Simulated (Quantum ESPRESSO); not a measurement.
## NaCl (Fm-3m): modes at Γ and the response to a field

Which modes does NaCl (Fm-3m) have at the zone centre?

Main program and level: Quantum ESPRESSO 7.5; DFT LDA, scalar-relativistic, plane waves, PseudoDojo norm-conserving pseudopotentials.

The database entry behind the starting cell differs from later determinations by our own check (an axis about 0.4 % short against later determinations), so it need not match the best structure at ambient conditions.

## Step 1: Set-up

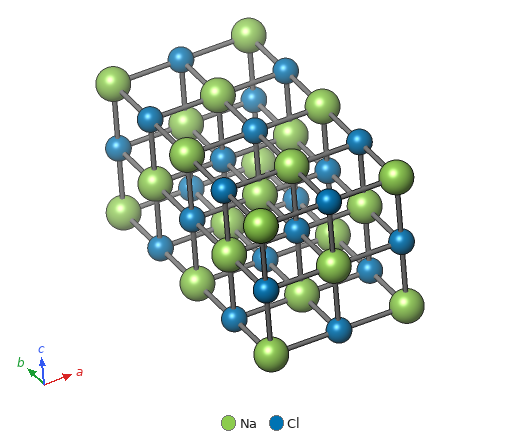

The cell as given, from a free direction (sodium green, chlorine blue). 1×2×1 cells are drawn. This picture shows the conventional cell, with its axes. Some periodic images of atoms are drawn too.

## Step 2: A first look

A cheap run with smearing and empty bands tells whether the crystal has a gap, which decides between fixed occupations and smearing later on.

File probe.in:

```
 &control
    calculation='scf',
    prefix='x',
    outdir='./tmp',
    pseudo_dir='./pseudo',
    tprnfor=.true.,
    tstress=.true.,
    verbosity='high',
 /
 &system
    ibrav=2,
    celldm(1)=10.62026082,
    nat=2,
    ntyp=2,
    ecutwfc=97.0,
    occupations='smearing',
    smearing='gaussian',
    degauss=0.01,
 /
 &electrons
    conv_thr=1.0d-07,
    mixing_beta=0.7,
    electron_maxstep=100,
 /
ATOMIC_SPECIES
 Na     22.9898  Na.upf
 Cl     35.4500  Cl.upf
ATOMIC_POSITIONS crystal
 Na     0.000000000   0.000000000   0.000000000
 Cl     0.500000000   0.500000000   0.500000000
K_POINTS automatic
 6 6 6 0 0 0
```

Launch:

```
OMP_NUM_THREADS=1 mpirun -n 4 pw.x -nk 4 -in probe.in > probe.out
```

The log of the run:

```text
[banners, grids, parts of the stress and lines that vanish by symmetry left out]
Program PWSCF v.7.5
     bravais-lattice index     =            2
     lattice parameter (alat)  =      10.6203  a.u.
[...]
kinetic-energy cutoff     =      97.0000  Ry
     charge density cutoff     =     388.0000  Ry
     scf convergence threshold =      1.0E-07
[...]
Exchange-correlation= SLA  PW   NOGX NOGC
                           (   1   4   0   0   0   0   0)
[...]
48 Sym. Ops., with inversion, found
[...]
(     0          1          0      )
                  (     0          0          1      )
[...]
(  0.0000000  1.0000000  0.0000000 )
                  (  0.0000000  0.0000000  1.0000000 )
[...]
(     1          0         -1      )
                  (     0          0         -1      )
[...]
(  0.0000000 -1.0000000  0.0000000 )
[...]
(     0          1         -1      )
                  (     0          1          0      )
[...]
( -1.0000000  0.0000000  0.0000000 )
                  (  0.0000000  1.0000000  0.0000000 )
[...]
number of k points=    16  Gaussian smearing, width (Ry)=  0.0100
[...]
End of self-consistent calculation
[...]
the Fermi energy is     4.4186 ev
!    total energy              =    -124.29552957 Ry
[...]
convergence has been achieved in   6 iterations
[...]
atom    1 type  1   force =     0.00000000    0.00000000    0.00000000
     atom    2 type  2   force =     0.00000000    0.00000000    0.00000000
[...]
Total force =     0.000000     Total SCF correction =     0.000000
[...]
total   stress  (Ry/bohr**3)                   (kbar)     P=      -21.81
[...]
XML data file, charge density, pseudopotentials, collected wavefunctions

   JOB DONE.
```

Elapsed: 3.3 s, on 4 MPI ranks of Arm Neoverse V2, shared host.

This step gave:

* volume per atom: 22.19 Å³
* pressure: -2.181 GPa
* gap on the k-mesh: 4.733 eV

A gap of 4.7 eV opens on this mesh, so the crystal is taken as an insulator; the start stands at -2.2 GPa.

## Step 3: Relaxing the cell and atoms

The relaxation runs at a cutoff a fifth above that of the response, since stress converges more slowly with the basis than frequencies do. Forces and stress are brought to rest with tight thresholds.

File relax.in:

```
 &control
    calculation='vc-relax',
    prefix='x',
    outdir='./tmp',
    pseudo_dir='./pseudo',
    tprnfor=.true.,
    tstress=.true.,
    forc_conv_thr=2.0d-05,
    etot_conv_thr=1.0d-07,
    nstep=40,
 /
 &system
    ibrav=2,
    celldm(1)=10.62026082,
    nat=2,
    ntyp=2,
    ecutwfc=116,
    occupations='fixed',
    nbnd=10,
 /
 &electrons
    conv_thr=1.0d-11,
    mixing_beta=0.7,
    electron_maxstep=100,
 /
 &ions
 /
 &cell
    press_conv_thr=0.2,
 /
ATOMIC_SPECIES
 Na     22.9898  Na.upf
 Cl     35.4500  Cl.upf
ATOMIC_POSITIONS crystal
 Na     0.000000000   0.000000000   0.000000000
 Cl     0.500000000   0.500000000   0.500000000
K_POINTS automatic
 6 6 6 0 0 0
```

Launch:

```
OMP_NUM_THREADS=1 mpirun -n 4 pw.x -nk 4 -in relax.in > relax.out
```

The log of the run:

```text
[banners, grids, parts of the stress and lines that vanish by symmetry left out]
[banner, memory and clock lines left out]
Program PWSCF v.7.5

[...]
kinetic-energy cutoff     =     116.0000  Ry
     charge density cutoff     =     464.0000  Ry
     scf convergence threshold =      1.0E-11
[...]
energy convergence thresh.=      1.0E-07
     force convergence thresh. =      2.0E-05
     press convergence thresh. =      2.0E-01
     Exchange-correlation= SLA  PW   NOGX NOGC
                           (   1   4   0   0   0   0   0)
[...]
48 Sym. Ops., with inversion, found
[...]
number of k points=    16
[...]
End of self-consistent calculation
[...]
highest occupied, lowest unoccupied level (ev):     0.9000    5.6336
!    total energy              =    -124.29554281 Ry
[...]
convergence has been achieved in   9 iterations
[...]
atom    1 type  1   force =     0.00000000    0.00000000    0.00000000
     atom    2 type  2   force =    -0.00000000   -0.00000000   -0.00000000
     Total force =     0.000000     Total SCF correction =     0.000000
[...]
total   stress  (Ry/bohr**3)                   (kbar)     P=      -21.94
[...]
number of bfgs steps    =   0
[...]
CELL_PARAMETERS (alat= 10.62026082)
[...]
ATOMIC_POSITIONS (crystal)
Na              -0.0000000000        0.0000000000       -0.0000000000
Cl               0.5000000000        0.5000000000        0.5000000000
[...]
New effective cutoffs (rho, wfc):  466.90  116.84
[...]
End of self-consistent calculation
[...]
highest occupied, lowest unoccupied level (ev):     0.9868    5.7634
!    total energy              =    -124.29601334 Ry
[...]
convergence has been achieved in   6 iterations
[...]
atom    1 type  1   force =    -0.00000000   -0.00000000    0.00000000
     atom    2 type  2   force =     0.00000000    0.00000000    0.00000000
     Total force =     0.000000     Total SCF correction =     0.000000
[...]
total   stress  (Ry/bohr**3)                   (kbar)     P=      -19.51
[...]
number of bfgs steps    =   1
[...]
WARNING: bfgs curvature condition failed, Theta= 0.907
[...]
CELL_PARAMETERS (alat= 10.62026082)
[...]
ATOMIC_POSITIONS (crystal)
Na               0.0000000000       -0.0000000000       -0.0000000000
Cl               0.5000000000        0.5000000000        0.5000000000
[...]
New effective cutoffs (rho, wfc):  472.19  118.17
[...]
End of self-consistent calculation
[...]
highest occupied, lowest unoccupied level (ev):     1.1201    5.9627
!    total energy              =    -124.29660556 Ry
[...]
convergence has been achieved in   7 iterations
[...]
atom    1 type  1   force =     0.00000000    0.00000000    0.00000000
     atom    2 type  2   force =    -0.00000000   -0.00000000   -0.00000000
     Total force =     0.000000     Total SCF correction =     0.000000
[...]
total   stress  (Ry/bohr**3)                   (kbar)     P=      -15.56
[...]
number of bfgs steps    =   2
[...]
CELL_PARAMETERS (alat= 10.62026082)
[...]
ATOMIC_POSITIONS (crystal)
[...]
New effective cutoffs (rho, wfc):  480.29  120.19
[...]
End of self-consistent calculation
[...]
atom    2 type  2   force =     0.00000000    0.00000000   -0.00000000
     Total force =     0.000000     Total SCF correction =     0.000000
[...]
total   stress  (Ry/bohr**3)                   (kbar)     P=       -8.90
[...]
number of bfgs steps    =   3
[...]
CELL_PARAMETERS (alat= 10.62026082)
[...]
ATOMIC_POSITIONS (crystal)
[...]
New effective cutoffs (rho, wfc):  491.02  122.88
[...]
End of self-consistent calculation
[...]
highest occupied, lowest unoccupied level (ev):     1.6071    6.6934
!    total energy              =    -124.29747572 Ry
[...]
convergence has been achieved in   7 iterations
[...]
atom    1 type  1   force =    -0.00000000   -0.00000000    0.00000000
     atom    2 type  2   force =    -0.00000000   -0.00000000   -0.00000000
     Total force =     0.000000     Total SCF correction =     0.000000
[...]
total   stress  (Ry/bohr**3)                   (kbar)     P=        1.09
[...]
number of bfgs steps    =   4
[...]
CELL_PARAMETERS (alat= 10.62026082)
[...]
ATOMIC_POSITIONS (crystal)
[...]
New effective cutoffs (rho, wfc):  489.86  122.59
[...]
End of self-consistent calculation
[...]
highest occupied, lowest unoccupied level (ev):     1.5766    6.6474
!    total energy              =    -124.29747912 Ry
[...]
convergence has been achieved in   7 iterations
[...]
atom    1 type  1   force =    -0.00000000    0.00000000    0.00000000
     atom    2 type  2   force =    -0.00000000    0.00000000    0.00000000
     Total force =     0.000000     Total SCF correction =     0.000000
[...]
total   stress  (Ry/bohr**3)                   (kbar)     P=       -0.06
[...]
number of bfgs steps    =   5
[...]
CELL_PARAMETERS (alat= 10.62026082)
[...]
ATOMIC_POSITIONS (crystal)
[...]
New effective cutoffs (rho, wfc):  489.92  122.60
[...]
End of self-consistent calculation
[...]
highest occupied, lowest unoccupied level (ev):     1.5782    6.6498
!    total energy              =    -124.29747913 Ry
[...]
convergence has been achieved in   4 iterations
[...]
atom    1 type  1   force =    -0.00000000   -0.00000000    0.00000000
     atom    2 type  2   force =     0.00000000    0.00000000    0.00000000
     Total force =     0.000000     Total SCF correction =     0.000000
[...]
total   stress  (Ry/bohr**3)                   (kbar)     P=        0.00
[...]
bfgs converged in   7 scf cycles and   6 bfgs steps
[...]
End of BFGS Geometry Optimization
     Final enthalpy           =    -124.2974791314 Ry
     File ./tmp/x.bfgs deleted, as requested
[...]
CELL_PARAMETERS (alat= 10.62026082)
[...]
ATOMIC_POSITIONS (crystal)
Na               0.0000000000        0.0000000000        0.0000000000
Cl               0.5000000000        0.5000000000        0.5000000000
[...]
Final scf calculation at the relaxed structure.
[...]
kinetic-energy cutoff     =     116.0000  Ry
     charge density cutoff     =     464.0000  Ry
     scf convergence threshold =      1.0E-13
[...]
press convergence thresh. =      2.0E-01
     Exchange-correlation= SLA  PW   NOGX NOGC
                           (   1   4   0   0   0   0   0)
[...]
48 Sym. Ops., with inversion, found
[...]
number of k points=    16
[...]
End of self-consistent calculation
[...]
highest occupied, lowest unoccupied level (ev):     1.5782    6.6498
!    total energy              =    -124.29747176 Ry
[...]
convergence has been achieved in  10 iterations
[...]
atom    1 type  1   force =     0.00000000    0.00000000    0.00000000
     atom    2 type  2   force =    -0.00000000   -0.00000000   -0.00000000
     Total force =     0.000000     Total SCF correction =     0.000000
[...]
total   stress  (Ry/bohr**3)                   (kbar)     P=        0.02
[...]
XML data file, charge density, pseudopotentials, collected wavefunctions
```

The job ended after 33 s (4 MPI ranks; 2.2 min of CPU time).

Step by step:

| step | energy less that of the first step (eV) | largest force (eV/Å) | pressure (GPa) | volume (Å³) |
| --- | --- | --- | --- | --- |
| 1 | 0.0000 | 0.0000 | -2.19 | 44.38 |
| 2 | -0.0064 | 0.0000 | -1.95 | 43.88 |
| 3 | -0.0145 | 0.0000 | -1.56 | 43.15 |
| 4 | -0.0228 | 0.0000 | -0.89 | 42.06 |
| 5 | -0.0263 | 0.0000 | 0.11 | 40.69 |
| 6 | -0.0263 | 0.0000 | -0.01 | 40.83 |
| 7 | -0.0263 | 0.0000 | 0.00 | 40.83 |
| 8 | -0.0262 | 0.0000 | 0.00 | 40.83 |

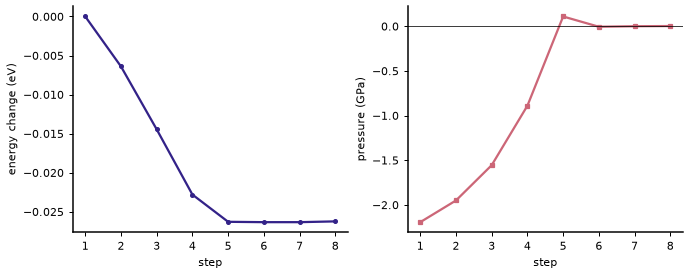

Energy and pressure along the relaxation.

| conventional cell, symmetrised | before | after | change |
| --- | --- | --- | --- |
| a (Å) | 5.620 | 5.466 | -2.7 % |
| b (Å) | 5.620 | 5.466 | -2.7 % |
| c (Å) | 5.620 | 5.466 | -2.7 % |
| volume (Å³/atom) | 22.19 | 20.41 | -8.0 % |

Final coordinates:

```
CELL_PARAMETERS angstrom
-2.73295 0.00000 2.73295
0.00000 2.73295 2.73295
-2.73295 2.73295 0.00000
ATOMIC_POSITIONS crystal
Na 0.00000 0.00000 0.00000
Cl 0.50000 0.50000 0.50000
```

The last row of the table of steps is pw.x's closing run on a basis chosen anew for the final cell, so its energy can jump.

Numbers from this step:

```
volume per atom   : 20.41 Å³
pressure          : 0.002 GPa
gap on the k-mesh : 5.072 eV
```

The volume changes by -8.0 % from the cell with which this run began.

## Step 4: Ground state

Perturbation theory inherits every error of the wavefunctions, so the threshold is set near the limit of the arithmetic. With a gap, occupations are fixed, which also allows the response to an electric field.

File scf.in:

```
 &control
    calculation='scf',
    prefix='x',
    outdir='./tmp',
    pseudo_dir='./pseudo',
    tprnfor=.true.,
    tstress=.true.,
 /
 &system
    ibrav=2,
    celldm(1)=10.32906397,
    nat=2,
    ntyp=2,
    ecutwfc=97.0,
    occupations='fixed',
    nbnd=10,
 /
 &electrons
    conv_thr=1.0d-12,
    mixing_beta=0.7,
    electron_maxstep=100,
 /
ATOMIC_SPECIES
 Na     22.9898  Na.upf
 Cl     35.4500  Cl.upf
ATOMIC_POSITIONS crystal
 Na     0.000000000   0.000000000   0.000000000
 Cl     0.500000000   0.500000000   0.500000000
K_POINTS automatic
 8 8 8 0 0 0
```

Launch:

```
OMP_NUM_THREADS=1 mpirun -n 4 pw.x -nk 4 -in scf.in > scf.out
```

The log of the run:

```text
[banners, grids, parts of the stress and lines that vanish by symmetry left out]
[banner, memory and clock lines left out]
Program PWSCF v.7.5

[...]
kinetic-energy cutoff     =      97.0000  Ry
     charge density cutoff     =     388.0000  Ry
     scf convergence threshold =      1.0E-12
[...]
Exchange-correlation= SLA  PW   NOGX NOGC
                           (   1   4   0   0   0   0   0)
[...]
48 Sym. Ops., with inversion, found
[...]
number of k points=    29
[...]
End of self-consistent calculation
[...]
highest occupied, lowest unoccupied level (ev):     1.5781    6.6498
!    total energy              =    -124.29746209 Ry
[...]
convergence has been achieved in  10 iterations
[...]
atom    1 type  1   force =     0.00000000    0.00000000    0.00000000
     atom    2 type  2   force =     0.00000000    0.00000000    0.00000000
     Total force =     0.000000     Total SCF correction =     0.000000
[...]
total   stress  (Ry/bohr**3)                   (kbar)     P=       -0.02
[...]
XML data file, charge density, pseudopotentials, collected wavefunctions
```

The job ended after 6.8 s (4 MPI ranks).

Numbers from this step:

```yaml
pressure: -0.002 GPa
```

The cell stands at -0.002 GPa, close enough for phonons.

(Continued in part 2 of 2.)

[Host names and launcher messages were left out of these logs when they were recorded.]

[Logs are printed without paths, hosts, clocks, repeated set-up lines and the standing remarks that a program may print on its own settings, such as how far it seeks lower states.]

[Hosts, paths, dates, database ids (printed as entryN), source tags and the programs' standing remarks are cut or masked in the printed files.]
